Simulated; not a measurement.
Run report: MgTlF₃, single-point calculation

- system: MgTlF₃ (Pm-3m, 5 atoms in the cell)
- method: DFT PBEsol, scalar-relativistic, plane waves, PAW, no spin polarisation

The structure derives from a Materials Project entry. It belongs to a series of runs on one base structure; here: formal polarisation by the Berry phase.

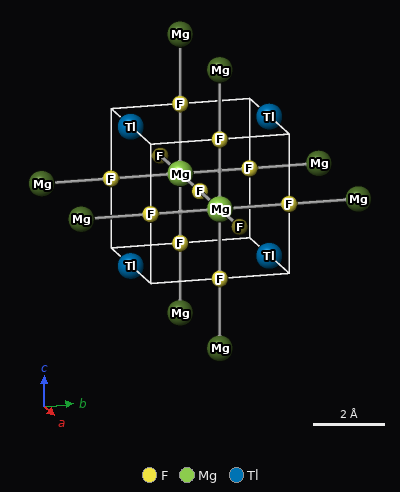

The structure (ball-and-stick view of the cell of the calculation, seen slightly off an axis; neighbours outside the cell are drawn fainter). An atom can appear more than once, as a periodic image.

## The input
```yaml
crystal:
  lattice:
    - [4.0765732521, 0.0, 0.0]
    - [0.0, 2.8826495151, 2.8824120718]
    - [0.0, -2.8826495151, 2.8824120718]
  atoms:
    - { symbol: F, position: [0.5, 0.4979689157, 0.4979689157] }
    - { symbol: F, position: [0.0, 0.9980099124, 0.4979746884] }
    - { symbol: F, position: [0.0, 0.4979746884, 0.9980099124] }
    - { symbol: Mg, position: [0.0, 0.4980097862, 0.4980097862] }
    - { symbol: Tl, position: [0.5, 0.9980460173, 0.9980460173] }
basis:
  ecutwfc: 420
  ecutrho_ratio: 4
kpoints:
  mp_grid: { grid: [8, 8, 8] }
hamiltonian:
  xc: pbesol
scf:
  occupations: { method: fixed }
  convergence: { dr2_threshold: 1.0e-11 }
output:
  forces: true
  stress: true
  eigenvalues: true
  polarization: {}
```

Run on 8 threads of Arm Neoverse V1, 24 GiB of memory available, shared host.

Launch command:
```bash
dft run input.yaml --threads 8 --pin off --max-ram 15360MiB --backend cpu --events-out ev --progress --plain --runs-dir out
```

## Log
```
Engine: dft, aarch64-unknown-linux-gnu
Pseudopotentials: kind: paw
Pseudopotential: F, paw, valence charge 7, recommended cutoff 420 eV (normal), F.paw
Pseudopotential: Mg, paw, valence charge 10, recommended cutoff 420 eV (normal), Mg.paw
Pseudopotential: Tl, paw, valence charge 13, recommended cutoff 420 eV (normal), Tl.paw
Functional definition: PBEsol
  exchange = pbesol_x
  correlation = pbesol_c
Crystal: 5 atoms, lattice volume = 67.744 Å³
Basis set: ecut = 420 eV, 1357 PW (Γ), exchange–correlation on 60×60×60 points (8 copies of the dense FFT grid, shifted against one another)
Bands: 27, of which v1, the nominal top of the filled ones, is band 22 counted from 1 (21 counted from 0)
Symmetry: 4 space group operations
Space group: Amm2 (ITA 38), of the structure as read, at distance tolerance 4.1e-5 Å
k-points: 105 of 512 (time reversal used)
Non-local potential: F, projectors of the file, l = 0: 2, l = 1: 2, l = 2: 1
Non-local potential: Mg, projectors of the file, l = 0: 3, l = 1: 2, l = 2: 1
Non-local potential: Tl, projectors of the file, l = 0: 2, l = 1: 2, l = 2: 2, l = 3: 1
PAW form: soft (Blöchl's): semilocal exchange-correlation on the pseudo side does not see the compensation charge
PAW frozen core: F, regenerated for the run's functional, and the local potential with it (the file was generated under x = pbe(κ = 0.804, μ = 0.2195149727645171), c = pbe(β = 0.06672455060314922))
PAW frozen core: Mg, regenerated for the run's functional, and the local potential with it (the file was generated under x = pbe(κ = 0.804, μ = 0.2195149727645171), c = pbe(β = 0.06672455060314922))
PAW frozen core: Tl, regenerated for the run's functional, and the local potential with it (the file was generated under x = pbe(κ = 0.804, μ = 0.2195149727645171), c = pbe(β = 0.06672455060314922))
PAW one-centre angular grid: F, 110 points (default); XC on 64 Gauss nodes
PAW one-centre angular grid: Mg, 110 points (default); XC on 64 Gauss nodes
PAW one-centre angular grid: Tl, 590 points (default); XC on 64 Gauss nodes
Initial density: superposition of atomic densities (neutral atoms: chi_scale 0, normalization atom), corrected by the library's trained network
Initial wavefunctions: pseudopotential atomic-orbital guess
Functional: x = pbesol(κ = 0.804, μ = 0.12345679012345678), c = pbesol(β = 0.046)
SCF iter   1: F=—  HF=-15614.703119 eV  |F-HF|=—  |Δ(HF+E_count)|=         —  Δρ=1.52e-2  dr2=1.06e-1  ethr=1.77e-3  ⟨swp⟩=4.0  Hψ=11290  notcnv=0  defer=235
preconditioner: auto → Resta (q_TF=auto, 2.539 Å⁻¹)  ε∞=3.8  [insulator: Δε(μ)=3.965 eV  Ē_g=16.064 eV  n_scr=18 (ndim 8)  ℏωp=27.1 eV  f_vac=0.005  ε∞_Penn≈3.8]
SCF iter   2: F=—  HF=-15614.672390 eV  |F-HF|=—  |Δ(HF+E_count)|=   3.07e-2  Δρ=2.98e-3  dr2=2.25e-3  ethr=2.41e-4  ⟨swp⟩=2.0  Hψ=5582  notcnv=0  defer=298
SCF iter   3: F=—  HF=-15614.672012 eV  |F-HF|=—  |Δ(HF+E_count)|=   3.79e-4  Δρ=1.08e-3  dr2=6.54e-4  ethr=5.11e-6  ⟨swp⟩=2.0  Hψ=4766  notcnv=0  defer=298
SCF iter   4: F=—  HF=-15614.672042 eV  |F-HF|=—  |Δ(HF+E_count)|=   3.05e-5  Δρ=2.74e-4  dr2=5.31e-5  ethr=1.49e-6  ⟨swp⟩=3.0  Hψ=4774  notcnv=0  defer=236
SCF iter   5: F=—  HF=-15614.672218 eV  |F-HF|=—  |Δ(HF+E_count)|=   1.75e-4  Δρ=4.61e-5  dr2=2.38e-6  ethr=1.21e-7  ⟨swp⟩=3.0  Hψ=5034  notcnv=0  defer=181
SCF iter   6: F=—  HF=-15614.672217 eV  |F-HF|=—  |Δ(HF+E_count)|=   3.30e-7  Δρ=1.26e-5  dr2=6.51e-8  ethr=5.41e-9  ⟨swp⟩=2.2  Hψ=4425  notcnv=0  defer=105
SCF iter   7: F=—  HF=-15614.672217 eV  |F-HF|=—  |Δ(HF+E_count)|=   2.28e-8  Δρ=1.25e-5  dr2=6.11e-8  ethr=1.48e-10  ⟨swp⟩=2.0  Hψ=5038  notcnv=0  defer=105
SCF iter   8: F=—  HF=-15614.672217 eV  |F-HF|=—  |Δ(HF+E_count)|=   1.53e-8  Δρ=1.44e-6  dr2=9.22e-10  ethr=1.39e-10  ⟨swp⟩=2.0  Hψ=4573  notcnv=0  defer=105
SCF iter   9: F=—  HF=-15614.672217 eV  |F-HF|=—  |Δ(HF+E_count)|=  4.07e-10  Δρ=2.91e-7  dr2=2.18e-11  ethr=2.10e-12  ⟨swp⟩=2.0  Hψ=4969  notcnv=0  defer=105
SCF iter  10: F=-15614.672217 eV  HF=-15614.672217 eV  |F-HF|=9.09e-12  |Δ(HF+E_count)|=  4.00e-11  Δρ=7.14e-8  dr2=2.70e-12  ethr=1.00e-12  ⟨swp⟩=10.7  Hψ=15335  notcnv=0
SCF 1 converged in 10 iterations: F = -15614.672217 eV  dr2 = 2.70e-12
  greatest PAW one-centre occupation: 1.000 electrons in one spin orbital (limit 2), on the Mg atom at site 3 (counted from 0), in its partial waves of l = 0
```

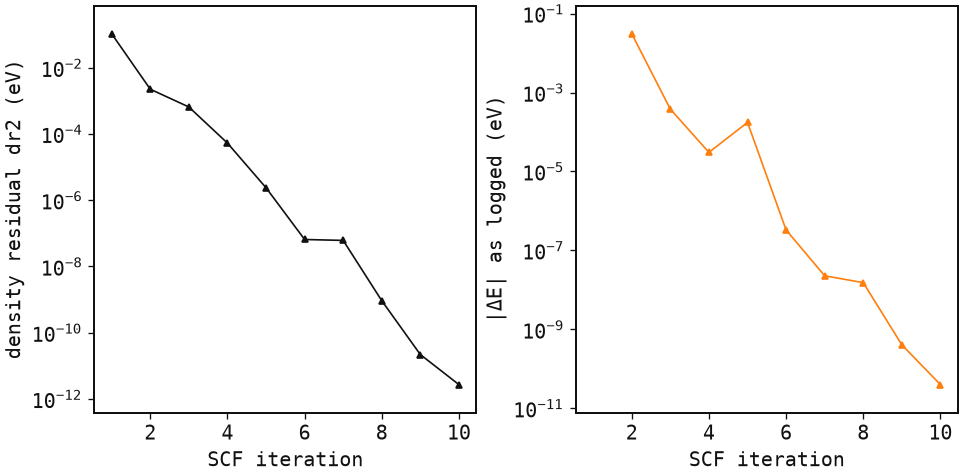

Convergence of the self-consistent field: density residual dr2 and size of the energy change against the SCF iteration. The residual falls at every step.

```
NSCF: frozen V_eff on 108 k-points
SCF converged after 10 iterations
Free energy (F): -15614.672217 eV
Harris-Foulkes:  -15614.672217 eV  (|F-HF|=9.09e-12)
Internal energy: -15614.672217 eV  (E = F + TS)
E sigma→0 (E₀):  -15614.672217 eV
Fermi energy:    5.762365 eV
--- Per-component energies (eV) ---
  E_band       = -400.618786
  E_kinetic    = 1028.908941
  E_local      = -3953.000416  (includes V_loc(G=0)·N_el)
  E_nonlocal   = 637.135443
  E_hartree    = 1433.163813
  E_xc         = -495.980488
  E_vxc        = -486.680223  (∫ρ·V_xc dr)
  E_paw        = -10876.872582  (= ΣΔE_a)
  E_vpaw       = -493.316417  (= ΣTr[D̂ρ^β])
  E_aug_tail   = 0.006242  (compensation charges beyond the density's cutoff)
  E_ewald      = -3388.257626
  E_core_change = 0.224455  (= ΣΔE_core)
  E_smearing   = -0.000000  (= −TS)
  E_closure    = -0.000000  (closes the sum)
  Σ components = -15614.672217   (vs F -15614.672217, Δ=0.00e0)
--- Forces (eV/Å), atoms counted from 1 ---
  atom   1  F      0.00000000     0.00000000     0.00056012
  atom   2  F      0.00000000    -0.00052915    -0.00005105
  atom   3  F      0.00000000     0.00052915    -0.00005105
  atom   4  Mg     0.00000000     0.00000000     0.00001362
  atom   5  Tl     0.00000000    -0.00000000    -0.00047275
  max |Σ_I F_I| component: 1.11e-6 eV/Å
--- Stress (GPa, compression-positive) ---
        0.000153      -0.000000       0.000000
       -0.000000      -0.002327      -0.000000
        0.000000      -0.000000       0.004720
  P = ⅓ Tr σ = 0.0008 GPa (0.008 kbar)
--- Band table (eV; the first three rows and the last of 105) ---
  k-point 0: bands = ["-66.7155", "-33.6670", "-33.6670", "-33.6670", "-16.0064", "-15.3529", "-15.3529", "-2.7557", "-2.7556", "-2.6621", "-2.6621", "-2.6620", "1.3640", "1.3640", "1.3641", "2.6783", "3.2914", "3.2915", "3.2916", "3.4062", "3.4064", "3.4065", "14.1198", "14.4619", "14.4620", "14.4621", "17.2350"]
  k-point 1: bands = ["-66.7155", "-33.6677", "-33.6670", "-33.6670", "-15.9814", "-15.3696", "-15.3514", "-2.7686", "-2.7389", "-2.6815", "-2.6814", "-2.6613", "1.2675", "1.4263", "1.4263", "2.4224", "3.2673", "3.2674", "3.2944", "3.3981", "3.3981", "3.8380", "13.1228", "14.3675", "14.3677", "14.8021", "17.3933"]
  k-point 2: bands = ["-66.7154", "-33.6695", "-33.6669", "-33.6669", "-15.9135", "-15.4174", "-15.3477", "-2.7996", "-2.7271", "-2.7271", "-2.6984", "-2.6595", "1.0678", "1.5908", "1.5909", "2.1006", "3.1359", "3.1359", "3.3003", "3.4365", "3.4365", "4.6062", "11.6294", "14.1482", "14.1484", "15.3601", "17.8194"]
  k-point 104: bands = ["-66.7154", "-33.6718", "-33.6718", "-33.6718", "-15.5029", "-15.5027", "-15.5027", "-2.6760", "-2.6760", "-2.6760", "-2.5894", "-2.5894", "0.1958", "1.5552", "1.5552", "1.5553", "2.8549", "2.8549", "3.8808", "3.8808", "3.8809", "4.0103", "12.7990", "12.7994", "12.7996", "16.1067", "16.1069"]
--- Formal polarisation (Berry phase): one branch of a lattice of values; only differences between neighbouring runs are physical ---
  axis  mesh            electronic          ionic      p = total  spread (rad)  least overlap  resolved gap  δp at fixed H ≤   (phases in cycles; p mod 1; gap in eV; gap and δp judge the states as solved, not the mesh's step, its correction or the SCF's stop)
  b1    8×8×8          -0.00000000    10.00000000    10.00000000      0.000000         0.9511        4.0700           2.4e-6
  b2    8×8×8           0.08781282    31.91237070    32.00018352      0.000105         0.9511        4.0700           2.6e-6
  b3    8×8×8           0.08781282    31.91237070    32.00018352      0.000105         0.9511        4.0700           2.6e-6
  quantum along a1:   0.06017583 e/Å² =    96.412310 µC/cm²
  quantum along a2:   0.06017496 e/Å² =    96.410912 µC/cm²
  quantum along a3:   0.06017496 e/Å² =    96.410912 µC/cm²
  P = (  0.60175831,   0.00000000,   2.72311120) e/Å² = (  964.123099,     0.000000,  4362.905135) µC/cm²  (mod the quanta)
```

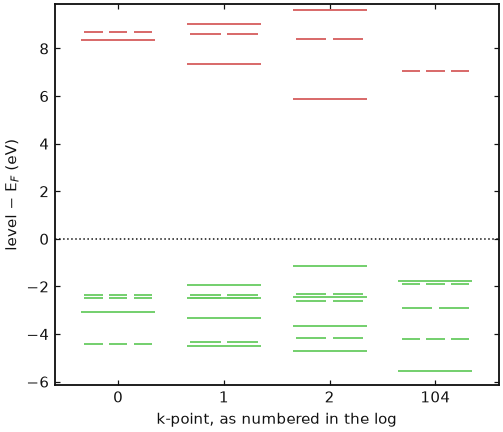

Kohn–Sham levels near the Fermi level (dotted) at the few k-points that the log prints; levels within 0.02 eV of each other stand side by side. Among these points the highest filled and lowest empty levels are 7.02 eV apart; the gap on the full mesh, 4.05 eV, has an edge at a point that isn't printed.

## Key numbers

```tsv
quantity	value
outcome	converged
space group (tolerance 0.01 Å)	Pm-3m (221)
electrons treated	44
free energy	−15614.6722 eV
Fermi energy	5.762 eV
gap on the k-point mesh	4.05 eV
pressure	0.00 GPa
largest force (length of the vector)	0.001 eV/Å
wall time	7.3 s (CPU time 54 s)
peak memory	0.62 GiB
```

## Remarks

Spin–orbit coupling is left out, which matters for Tl.
